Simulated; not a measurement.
# WSeS (model structure) sheet: optical absorption

A sheet has no bulk dielectric constant, so the results for WSeS (model structure) are given per area. The cell was made here by substitution or stacking, whether or not such a phase is known.

Main program and level: unnamed code; DFT, PBE, plane-wave PAW, default files, scalar-relativistic, independent-particle optical response without local fields.

### Step 1. The starting structure

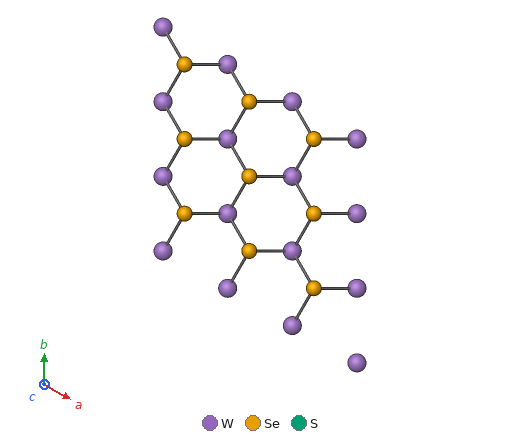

The cell as given, from above (tungsten purple, selenium orange, sulfur teal). 3×3×1 cells are drawn. Bonds to atoms that aren't drawn are left out. S lies hidden behind other atoms in this view. Some periodic images of atoms are drawn too.

The cell holds 3 atoms: 1 W, 1 Se and 1 S. Its edges and angles: a = 3.295 Å, b = 3.295 Å, c = 30.277 Å, α = 90.0°, β = 90.0°, γ = 120.0°. The S of the upper face replaced by Se in a single layer of WS2. Vacuum lies along c. The height across the vacuum is the one that the program set for its solve, not the one typed.

Structure file:

```cif
data_structure
_symmetry_space_group_name_H-M 'P 1'
_symmetry_Int_Tables_number 1
_cell_length_a 3.2954
_cell_length_b 3.2954
_cell_length_c 30.2768
_cell_angle_alpha 90.000
_cell_angle_beta 90.000
_cell_angle_gamma 120.000
_cell_volume 284.75
loop_
_atom_site_label
_atom_site_type_symbol
_atom_site_fract_x
_atom_site_fract_y
_atom_site_fract_z
_atom_site_occupancy
W1 W 0.00000 0.00000 0.31584 1
Se2 Se 0.33333 0.66667 0.36932 1
S3 S 0.33333 0.66667 0.26236 1
```

### Step 2. Relaxation

The structure was built or cut out here, so it is relaxed before any spectrum is computed.

This step: DFT, PBE, plane-wave PAW, default files, scalar-relativistic, relaxation.

input.yaml

```yaml
crystal:
  lattice:
    - [3.29540323, 0.0, 0.0]
    - [-1.64770161, 2.85390291, 0.0]
    - [0.0, 0.0, 19.125]
  atoms:
    - { symbol: W, position: [0.0, 0.0, 0.5] }
    - { symbol: Se, position: [0.33333333, 0.66666667, 0.58466425] }
    - { symbol: S, position: [0.33333333, 0.66666667, 0.41533575] }
  periodic: [true, true, false]
kpoints:
  mp_grid: { grid: [8, 8, 1] }
scf:
  occupations: { method: fermi_dirac, width: 0.05 }
hamiltonian:
  xc: pbe
  pseudopotentials: { kind: paw }
output:
  forces: true
  stress: true
relax:
  f_tol: 0.02
  max_steps: 50
  cell: {}
```

Launch:

```
$ dft run input.yaml --threads 4 --pin off --max-ram 8192MiB --backend cpu --events-out ev --progress --plain --runs-dir out
```

Numbers of over 12 decimals in the logs are rounded to 6 here.

Log:

```text
Warning: crystal.periodic: the lattice vector that does not repeat stood 0.000° off the slab's normal, 19.125 Å along it as the deck builds it. The run solves the slab on a vector along the normal, 30.277 Å long, with every atom where it was (on the deck's vector they left 15.89 Å outside them, and the widest stretch free of ions among them is 1.62 Å). A fractional position that the run reports is one of the run's ce [...]
crystal.periodic: the lattice vector that does not repeat stood 0.000° off the slab's normal, 19.125 Å along it as the deck builds it. The run solves the slab on a vector along the normal, 30.277 Å long, with every atom where it was (on the deck's vector they left 15.89 Å outside them, and the widest stretch free of ions among them is 1.62 Å). A fractional position that the run reports is one of the run's cell, which [...]
Engine: dft, aarch64-unknown-linux-gnu
Pseudopotentials: kind: paw
Pseudopotential: W, paw, valence charge 14, recommended cutoff 420 eV (normal), W.paw
Pseudopotential: Se, paw, valence charge 16, recommended cutoff 420 eV (normal), Se.paw
Pseudopotential: S, paw, valence charge 6, recommended cutoff 420 eV (normal), S.paw
Functional definition: PBE
  parameter kappa = 0.804
  parameter beta = 0.066725
  exchange = pbe_x(kappa = kappa, mu = beta*pi^2/3)
  correlation = pbe_c(beta = beta)
Crystal: 3 atoms, lattice volume = 284.746 Å³
Basis set: ecut = 420 eV, 5693 PW (Γ), exchange–correlation on 48×48×432 points (8 copies of the dense FFT grid, shifted against one another)
Bands: 22, of which v1, the nominal top of the filled ones, is band 18 counted from 1 (17 counted from 0)
Symmetry: 6 space group operations
Space group: P3m1 (ITA 156), of the structure as read, at distance tolerance 6.6e-5 Å
k-points: 10 of 64 (time reversal used)
Non-local potential: W, projectors of the file, l = 0: 3, l = 1: 2, l = 2: 2, l = 3: 1
Non-local potential: Se, projectors of the file, l = 0: 2, l = 1: 2, l = 2: 3, l = 3: 1
Non-local potential: S, projectors of the file, l = 0: 2, l = 1: 2, l = 2: 2
PAW form: soft (Blöchl's): semilocal exchange-correlation on the pseudo side does not see the compensation charge
PAW one-centre angular grid: W, 590 points (default); XC on 64 Gauss nodes
PAW one-centre angular grid: Se, 590 points (default); XC on 64 Gauss nodes
PAW one-centre angular grid: S, 110 points (default); XC on 64 Gauss nodes
Initial density: superposition of atomic densities (neutral atoms: chi_scale 0, normalization atom), corrected by the library's trained network
Initial wavefunctions: pseudopotential atomic-orbital guess
Functional: x = pbe(κ = 0.804, μ = 0.219515), c = pbe(β = 0.066725)
SCF iter   1: F=—  HF=-16757.893797 eV  |F-HF|=—  |Δ(HF+E_count)|=         —  Δρ=2.69e-3  dr2=1.28e-1  ethr=1.77e-3  ⟨swp⟩=13.5  Hψ=1673  notcnv=0
preconditioner: auto → Resta (q_TF=auto, 1.933 Å⁻¹)  ε∞=2.3  [insulator: Δε(μ)=1.826 eV  Ē_g=8.265 eV  σ=0.050 eV  W_gap=1.00  n_scr=18 (ndim 8)  ℏωp=9.3 eV  f_vac=0.768  D(μ)=0.00/eV (n_scr^D=0)  ε∞_Penn≈2.3  vacuum switching on, ρ_ref=5.0e-3 e/Å³]
SCF iter   2: F=—  HF=-16757.917467 eV  |F-HF|=—  |Δ(HF+E_count)|=   2.37e-2  Δρ=3.30e-3  dr2=2.99e-1  ethr=3.56e-4  ⟨swp⟩=4.2  Hψ=515  notcnv=0  recentre
SCF iter   3: F=—  HF=-16757.888464 eV  |F-HF|=—  |Δ(HF+E_count)|=   2.90e-2  Δρ=1.33e-3  dr2=4.00e-3  ethr=3.56e-4  ⟨swp⟩=3.1  Hψ=348  notcnv=0
SCF iter   4: F=—  HF=-16757.892535 eV  |F-HF|=—  |Δ(HF+E_count)|=   4.07e-3  Δρ=5.20e-4  dr2=2.10e-3  ethr=1.11e-5  ⟨swp⟩=3.3  Hψ=500  notcnv=0
SCF iter   5: F=—  HF=-16757.892296 eV  |F-HF|=—  |Δ(HF+E_count)|=   2.40e-4  Δρ=1.79e-4  dr2=3.66e-4  ethr=5.82e-6  ⟨swp⟩=2.9  Hψ=322  notcnv=0
SCF iter   6: F=—  HF=-16757.892247 eV  |F-HF|=—  |Δ(HF+E_count)|=   4.84e-5  Δρ=9.43e-5  dr2=3.05e-5  ethr=1.02e-6  ⟨swp⟩=3.2  Hψ=370  notcnv=0
SCF iter   7: F=—  HF=-16757.892198 eV  |F-HF|=—  |Δ(HF+E_count)|=   4.94e-5  Δρ=1.67e-5  dr2=3.37e-6  ethr=8.48e-8  ⟨swp⟩=3.6  Hψ=525  notcnv=0
SCF iter   8: F=-16757.892198 eV  HF=-16757.892198 eV  |F-HF|=1.74e-8  |Δ(HF+E_count)|=   1.47e-7  Δρ=3.67e-6  dr2=8.60e-8  ethr=2.78e-10  ⟨swp⟩=7.4  Hψ=1400  notcnv=0
SCF 1 converged in 8 iterations: F = -16757.892198 eV  dr2 = 8.60e-8
  greatest PAW one-centre occupation: 1.000 electrons in one spin orbital (limit 2), on the Se atom at site 1 (counted from 0), in its partial waves of l = 2
relax step   1: F+E_penalty+E_count = -16757.89219756 eV  Δ(F+E_penalty+E_count) = +0.000e0 eV  max|allowed force component| = 2.490e0 eV/Å  Δτ_max = 0.0000 Å  P = -1.885 N/m  Ω = 284.746 Å³  fix = [c, alpha, beta]  reactions: c -0.000 N/m  (8 SCF iters, dr2 threshold 1.00e-7 eV, accepted)
Crystal: 3 atoms, lattice volume = 275.508 Å³
Basis set: ecut = 420 eV, 5477 PW (Γ), exchange–correlation on 48×48×432 points (8 copies of the dense FFT grid, shifted against one another)
Initial density: handed on by an earlier stage of this run
Initial wavefunctions: those handed on with the density
iter 1 solved again at ethr=1.87e-4 eV; its pass at ethr=3.10e-3 eV (dr2=6.72e-2 eV) is discarded
SCF iter   1: F=—  HF=-16757.976525 eV  |F-HF|=—  |Δ(HF+E_count)|=         —  Δρ=3.35e-3  dr2=6.97e-2  ethr=1.87e-4  ⟨swp⟩=2.7  Hψ=1982  notcnv=0
preconditioner: auto → Resta (q_TF=auto, 1.944 Å⁻¹)  ε∞=2.3  [insulator: Δε(μ)=1.791 eV  Ē_g=8.419 eV  σ=0.050 eV  W_gap=1.00  n_scr=18 (ndim 8)  ℏωp=9.5 eV  f_vac=0.766  D(μ)=0.00/eV (n_scr^D=0)  ε∞_Penn≈2.3  vacuum switching on, ρ_ref=5.1e-3 e/Å³]
SCF iter   2: F=—  HF=-16757.982206 eV  |F-HF|=—  |Δ(HF+E_count)|=   5.68e-3  Δρ=2.72e-3  dr2=1.69e-1  ethr=1.87e-4  ⟨swp⟩=3.7  Hψ=412  notcnv=0  recentre
SCF iter   3: F=—  HF=-16757.969266 eV  |F-HF|=—  |Δ(HF+E_count)|=   1.29e-2  Δρ=1.94e-3  dr2=1.58e-2  ethr=1.87e-4  ⟨swp⟩=3.2  Hψ=376  notcnv=0
SCF iter   4: F=—  HF=-16757.967809 eV  |F-HF|=—  |Δ(HF+E_count)|=   1.46e-3  Δρ=4.39e-4  dr2=9.54e-4  ethr=4.38e-5  ⟨swp⟩=2.3  Hψ=363  notcnv=0
SCF iter   5: F=—  HF=-16757.967874 eV  |F-HF|=—  |Δ(HF+E_count)|=   6.49e-5  Δρ=2.02e-4  dr2=1.54e-4  ethr=2.65e-6  ⟨swp⟩=3.0  Hψ=408  notcnv=0
SCF iter   6: F=—  HF=-16757.967881 eV  |F-HF|=—  |Δ(HF+E_count)|=   7.12e-6  Δρ=7.36e-5  dr2=5.71e-5  ethr=4.27e-7  ⟨swp⟩=3.2  Hψ=387  notcnv=0
SCF iter   7: F=—  HF=-16757.967878 eV  |F-HF|=—  |Δ(HF+E_count)|=   3.35e-6  Δρ=2.10e-5  dr2=1.19e-6  ethr=1.59e-7  ⟨swp⟩=2.5  Hψ=301  notcnv=0
SCF iter   8: F=-16757.967879 eV  HF=-16757.967878 eV  |F-HF|=9.90e-8  |Δ(HF+E_count)|=   5.68e-7  Δρ=7.19e-6  dr2=1.02e-7  ethr=8.33e-10  ⟨swp⟩=8.8  Hψ=1182  notcnv=0
SCF 2 converged in 8 iterations: F = -16757.967879 eV  dr2 = 1.02e-7
relax step   2: F+E_penalty+E_count = -16757.96787855 eV  Δ(F+E_penalty+E_count) = -7.568e-2 eV  max|allowed force component| = 1.649e0 eV/Å  Δτ_max = 0.0975 Å  P = +0.427 N/m  Ω = 275.508 Å³  energy of the carried Pulay correction = +3.131e-4 eV  fix = [c, alpha, beta]  reactions: c +0.000 N/m  (8 SCF iters, dr2 threshold 3.00e-7 eV, accepted)
Crystal: 3 atoms, lattice volume = 277.999 Å³
Basis set: ecut = 420 eV, 5537 PW (Γ), exchange–correlation on 48×48×432 points (8 copies of the dense FFT grid, shifted against one another)
iter 1 solved again at ethr=2.59e-5 eV; its pass at ethr=3.10e-3 eV (dr2=9.33e-3 eV) is discarded
SCF iter   1: F=—  HF=-16758.018973 eV  |F-HF|=—  |Δ(HF+E_count)|=         —  Δρ=1.34e-3  dr2=8.61e-3  ethr=2.59e-5  ⟨swp⟩=3.3  Hψ=1866  notcnv=0
preconditioner: auto → Resta (q_TF=auto, 1.941 Å⁻¹)  ε∞=2.3  [insulator: Δε(μ)=1.987 eV  Ē_g=8.400 eV  σ=0.050 eV  W_gap=1.00  n_scr=18 (ndim 8)  ℏωp=9.4 eV  f_vac=0.768  D(μ)=0.00/eV (n_scr^D=0)  ε∞_Penn≈2.3  vacuum switching on, ρ_ref=5.1e-3 e/Å³]
SCF iter   2: F=—  HF=-16758.019347 eV  |F-HF|=—  |Δ(HF+E_count)|=   3.75e-4  Δρ=8.82e-4  dr2=1.75e-2  ethr=2.39e-5  ⟨swp⟩=2.7  Hψ=354  notcnv=0
SCF iter   3: F=—  HF=-16758.017916 eV  |F-HF|=—  |Δ(HF+E_count)|=   1.43e-3  Δρ=5.59e-4  dr2=1.11e-3  ethr=2.39e-5  ⟨swp⟩=2.7  Hψ=332  notcnv=0
SCF iter   4: F=—  HF=-16758.017857 eV  |F-HF|=—  |Δ(HF+E_count)|=   5.89e-5  Δρ=1.59e-4  dr2=6.97e-5  ethr=3.09e-6  ⟨swp⟩=3.2  Hψ=361  notcnv=0
SCF iter   5: F=—  HF=-16758.017848 eV  |F-HF|=—  |Δ(HF+E_count)|=   9.87e-6  Δρ=3.01e-5  dr2=3.28e-6  ethr=1.94e-7  ⟨swp⟩=2.9  Hψ=392  notcnv=0
SCF iter   6: F=—  HF=-16758.017848 eV  |F-HF|=—  |Δ(HF+E_count)|=   9.57e-7  Δρ=1.59e-5  dr2=1.72e-6  ethr=9.11e-9  ⟨swp⟩=3.3  Hψ=462  notcnv=0
SCF iter   7: F=—  HF=-16758.017848 eV  |F-HF|=—  |Δ(HF+E_count)|=   1.01e-7  Δρ=7.34e-6  dr2=3.16e-7  ethr=4.77e-9  ⟨swp⟩=2.9  Hψ=343  notcnv=0
SCF iter   8: F=-16758.017848 eV  HF=-16758.017848 eV  |F-HF|=1.04e-8  |Δ(HF+E_count)|=   1.76e-8  Δρ=2.17e-6  dr2=2.31e-8  ethr=8.33e-10  ⟨swp⟩=6.9  Hψ=921  notcnv=0
SCF 3 converged in 8 iterations: F = -16758.017848 eV  dr2 = 2.31e-8
relax step   3: F+E_penalty+E_count = -16758.01784840 eV  Δ(F+E_penalty+E_count) = -4.997e-2 eV  max|allowed force component| = 8.796e-2 eV/Å  Δτ_max = 0.0387 Å  P = -0.349 N/m  Ω = 277.999 Å³  energy of the carried Pulay correction = +2.277e-4 eV  fix = [c, alpha, beta]  reactions: c -0.000 N/m  (8 SCF iters, dr2 threshold 3.00e-7 eV, accepted)
[...]
relax step   4: F+E_penalty+E_count = -16758.01828579 eV  Δ(F+E_penalty+E_count) = -4.374e-4 eV  max|allowed force component| = 4.517e-2 eV/Å  Δτ_max = 0.0063 Å  P = +0.074 N/m  Ω = 277.467 Å³  energy of the carried Pulay correction = +2.458e-4 eV  fix = [c, alpha, beta]  reactions: c +0.000 N/m  (7 SCF iters, dr2 threshold 3.00e-7 eV, accepted)
[...]
relax step   5: F+E_penalty+E_count = -16758.01839920 eV  Δ(F+E_penalty+E_count) = -1.134e-4 eV  max|allowed force component| = 4.740e-3 eV/Å  Δτ_max = 0.0031 Å  P = +0.028 N/m  Ω = 277.280 Å³  energy of the carried Pulay correction = +2.522e-4 eV  fix = [c, alpha, beta]  reactions: c +0.000 N/m  (6 SCF iters, dr2 threshold 1.28e-7 eV, accepted)
Initial wavefunctions: pseudopotential atomic-orbital guess (no wavefunctions were taken with the density)
iter 1 solved again at ethr=1.28e-7 eV; its pass at ethr=3.10e-3 eV (dr2=4.61e-5 eV) is discarded
SCF iter   1: F=—  HF=-16758.018150 eV  |F-HF|=—  |Δ(HF+E_count)|=         —  Δρ=1.93e-5  dr2=1.62e-7  ethr=1.28e-7  ⟨swp⟩=6.5  Hψ=2775  notcnv=0
preconditioner: auto → Resta (q_TF=auto, 1.941 Å⁻¹)  ε∞=2.3  [insulator: Δε(μ)=1.992 eV  Ē_g=8.431 eV  σ=0.050 eV  W_gap=1.00  n_scr=18 (ndim 8)  ℏωp=9.5 eV  f_vac=0.767  D(μ)=0.00/eV (n_scr^D=0)  ε∞_Penn≈2.3  vacuum switching on, ρ_ref=5.2e-3 e/Å³]
SCF iter   2: F=—  HF=-16758.018144 eV  |F-HF|=—  |Δ(HF+E_count)|=   6.03e-6  Δρ=9.93e-6  dr2=4.20e-8  ethr=4.49e-10  ⟨swp⟩=5.2  Hψ=681  notcnv=0
SCF iter   3: F=—  HF=-16758.018144 eV  |F-HF|=—  |Δ(HF+E_count)|=   3.22e-8  Δρ=1.97e-6  dr2=3.06e-8  ethr=1.17e-10  ⟨swp⟩=2.7  Hψ=434  notcnv=0
SCF iter   4: F=—  HF=-16758.018144 eV  |F-HF|=—  |Δ(HF+E_count)|=   2.76e-9  Δρ=8.56e-7  dr2=4.17e-9  ethr=8.49e-11  ⟨swp⟩=3.2  Hψ=364  notcnv=0
SCF iter   5: F=—  HF=-16758.018144 eV  |F-HF|=—  |Δ(HF+E_count)|=  3.20e-10  Δρ=3.80e-7  dr2=1.17e-9  ethr=1.16e-11  ⟨swp⟩=3.2  Hψ=343  notcnv=0
SCF iter   6: F=—  HF=-16758.018144 eV  |F-HF|=—  |Δ(HF+E_count)|=  1.38e-10  Δρ=1.81e-7  dr2=4.21e-11  ethr=3.26e-12  ⟨swp⟩=2.8  Hψ=304  notcnv=0
SCF iter   7: F=-16758.018144 eV  HF=-16758.018144 eV  |F-HF|=1.53e-10  |Δ(HF+E_count)|=  4.58e-10  Δρ=4.45e-8  dr2=4.37e-12  ethr=1.00e-12  ⟨swp⟩=11.3  Hψ=1485  notcnv=0
SCF 6 converged in 7 iterations: F = -16758.018144 eV  dr2 = 4.37e-12
relax step   6: F+E_penalty+E_count = -16758.01814405 eV  Δ(F+E_penalty+E_count) = +2.552e-4 eV  max|allowed force component| = 4.629e-3 eV/Å  Δτ_max = 0.0000 Å  P = +0.028 N/m  Ω = 277.280 Å³  fix = [c, alpha, beta]  reactions: c +0.000 N/m  stress off target by 2.84e-2 N/m on what of the cell is left free  SCF on the basis re-selected at this cell (its energy is not comparable with the rows above)  (7 SCF iters)
basis re-selected at this cell: Δ(F+E_penalty+E_count) = +2.552e-4 eV, ΔP = +0.000 N/m vs the last step (what re-selecting the basis moved, of the pressure what is left beyond the Pulay correction that the steps carried, after the strain that the cell walked since its last selection, with what the two solves' SCF thresholds leave and, on support functions, any second-order correction that the steps lacked; it is no m [...]
SCF converged after 7 iterations
Free energy (F): -16758.018144 eV
Harris-Foulkes:  -16758.018144 eV  (|F-HF|=1.53e-10)
Internal energy: -16758.018144 eV  (E = F + TS)
E sigma→0 (E₀):  -16758.018144 eV
Fermi energy:    -4.541008 eV
--- Per-component energies (eV) ---
  E_band       = -1142.291009
  E_kinetic    = 676.324455
  E_local      = -81056.896732  (includes V_loc(G=0)·N_el)
  E_nonlocal   = -566.418841
  E_hartree    = 40070.531769
  E_xc         = -468.651108
  E_vxc        = -424.954451  (∫ρ·V_xc dr)
  E_paw        = -11074.239667  (= ΣΔE_a)
  E_vpaw       = 88.591979  (= ΣTr[D̂ρ^β])
  E_aug_tail   = -0.000670  (compensation charges beyond the density's cutoff)
  E_ewald      = 35661.332650
  E_smearing   = -0.000000  (= −TS)
  E_closure    = -0.000000  (closes the sum)
  Σ components = -16758.018144   (vs F -16758.018144, Δ=0.00e0)
--- Forces (eV/Å), atoms counted from 1 ---
  atom   1  W      0.00000000     0.00000000    -0.00347450
  atom   2  Se    -0.00000000    -0.00000000    -0.00115500
  atom   3  S      0.00000000     0.00000000     0.00462930
  max |Σ_I F_I| component: 2.03e-7 eV/Å
--- 2D stress c σ (N/m, compression-positive) ---
        0.028358      -0.000000       0.000000
       -0.000000       0.028358      -0.000000
        0.000000      -0.000000       0.000000
  P = ½ c Tr σ = 0.0284 N/m
--- Relaxed structure (5 steps of the walk, 5 accepted, 1 SCFs on fresh bases) ---
  F+E_penalty+E_count = -16758.01814405 eV   max|allowed force component| = 4.629e-3 eV/Å   (the final SCF, on the basis selected at the relaxed cell)
  cell:  # Å, volume = 277.2804 Å³
    - [3.251915, -2.848655706731938e-9, 0]
    - [-1.625957, 2.816241, 0]
    - [0, 0, 30.276815125]
  atoms:
    - { symbol: W, position: [-7.553371958908031e-17, -2.5431048731497536e-17, 0.313901] }
    - { symbol: Se, position: [0.333333, 0.666667, 0.370481] }
    - { symbol: S, position: [0.333333, 0.666667, 0.263124] }
```

Elapsed: 9.1 s, on 4 threads of Arm Neoverse V2, shared host; peak memory 0.55 GiB; 30 s of CPU time.

With the open boundary the program solves in a cell lengthened to 30.3 Å along the normal; volumes below are of that cell.

Step by step:

```
step  energy less that of the first step (eV)  largest force component (eV/Å)  volume (Å³)
   1                                   0.0000                          2.4901       284.75
   2                                  -0.0757                          1.6489       275.51
   3                                  -0.1256                          0.0880       278.00
   4                                  -0.1261                          0.0452       277.47
   5                                  -0.1262                          0.0047       277.28
  6*                                  -0.1259                          0.0046       277.28
```

Relaxation steps marked * repeat the geometry before them on a plane-wave basis chosen anew for their cell, so energy and pressure can jump there.

The run keeps the 6 symmetry operations that it works with, so distortions that break them were not tested.

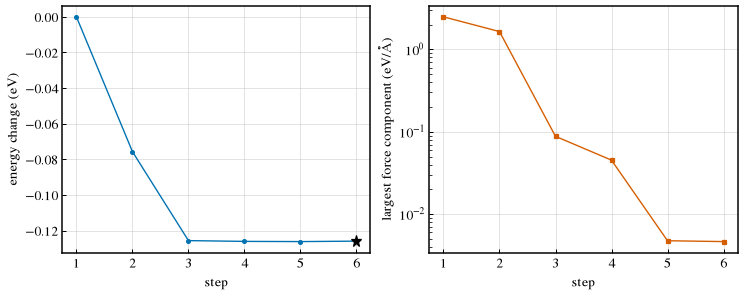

Energy and largest force along the relaxation. Stars mark steps on a basis chosen anew.

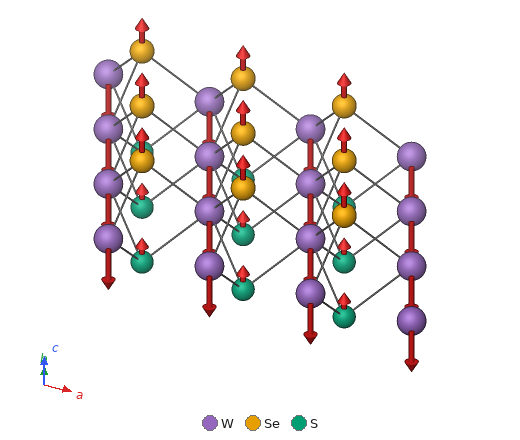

Displacements in the relaxation, exaggerated, measured against the changing cell; the longest in the cell stands for 0.06 Å. Bonds to atoms that aren't drawn are left out. 3×3×1 cells are drawn. Some periodic images of atoms are drawn too.

```
cell as run  before  after  change
      a (Å)   3.295  3.252  -1.3 %
      b (Å)   3.295  3.252  -1.3 %
```

The atoms that moved most (Å, along periodic axes as changes of fractional coordinates times the final cell, across vacuum about the mean position):

```
atom     dx     dy      dz  length
  W1  0.000  0.000  -0.059   0.059
 Se2  0.000  0.000   0.035   0.035
  S3  0.000  0.000   0.023   0.023
```

The relaxed structure:

```
W Se S
1.0
     3.25191    0.00000    0.00000
    -1.62596    2.81624    0.00000
     0.00000    0.00000   30.27682
W Se S
1 1 1
Direct
  0.00000 0.00000 0.31390
  0.33333 0.66667 0.37048
  0.33333 0.66667 0.26312
```

The relaxation ends with a largest force component of 0.0046 eV/Å.

[end of part 1 of 2]

[Logs are printed without paths, hosts, clocks, repeated set-up lines and the standing remarks that a program may print on its own settings, such as how far it seeks lower states.]

[Hosts, paths, dates, database ids (printed as entryN), source tags and the programs' standing remarks are cut or masked in the printed files.]
